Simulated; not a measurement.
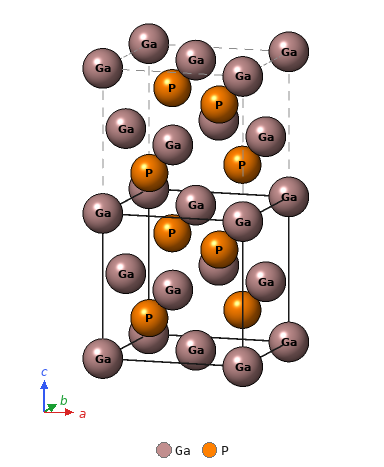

Spheres-only drawing of the structure, looking slightly off an axis. One conventional unit cell is drawn solid; the view covers 1×1×2 cells.

GaP, space group F-43m (No. 216), a = 5.19 Å, b = 5.19 Å, c = 5.19 Å, α = 90.00°, β = 90.00°, γ = 90.00°.

All computed values are from the program, DFT PBEsol, scalar-relativistic, plane waves, PAW. Settings: E_cut = 420 eV, k-points about 0.21 Å⁻¹ apart, no spin polarisation.

### What is the electronic character?

A semiconductor at this level, with a gap of 1.17 eV on the k-mesh (the true edges may lie between mesh points, so the gap can be somewhat smaller).

Provenance: a structure as deposited in the Crystallography Open Database. It was relaxed with DFT PBEsol, scalar-relativistic, plane waves, PAW under a constraint or pressure on the cell, so some stress remains.

At this level of theory the cell isn't at rest (compressed, at 16 GPa), so its distances can differ from those at equilibrium, the more so the softer the solid.

Time and hardware: the PBEsol cell relaxation behind this (2 atoms in its input) needed 6.2 s of wall time on one thread of Intel Xeon Platinum 8259CL (Skylake/Cascade Lake), with a peak memory of 0.35 GiB. The host was shared with other jobs. The program was a development build.
